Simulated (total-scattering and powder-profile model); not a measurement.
# Peak widths in the powder pattern of CuNi₃N: size and strain

CuNi₃N, cubic, space group Pm3̄m (No. 221), with a = 3.702 Å (computed by DFT). The lines were simulated for X-rays of 0.7293 Å with everything equal but the crystallites: large ones, ones of 100 nm and 30 nm, and ones with a microstrain of 0.2 %. The left panel shows the shape that the simulation gives one line, without its neighbours; the right one shows the widths of all lines.

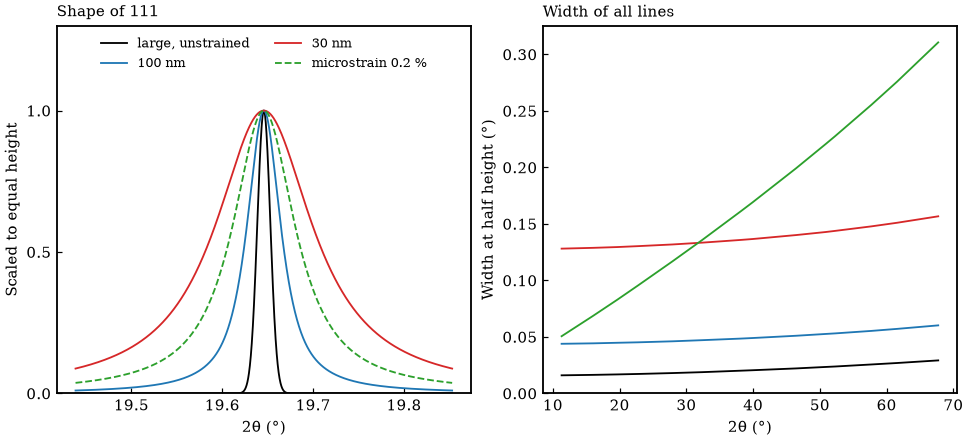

(111) at 19.6° is 0.017° wide for large, unstrained crystallites, which is the instrument's share, and 0.130° for crystallites of 30 nm. Scherrer's formula D = 0.9λ/(β cos θ), with the difference of 0.113° as β, gives 34 nm against the 30 nm put in; the two widths don't simply add, since the instrument's part is Gaussian and that of the size Lorentzian. Microstrain, a spread of the lattice constants, broadens lines by 4ε tan θ and so acts most at high angles (0.051° to 0.311° wide over this range at 0.2 %), while the size broadens them by 1/cos θ, nearly evenly at low angles. That difference tells the two apart. Whether CuNi₃N takes this structure at room conditions isn't tested here.
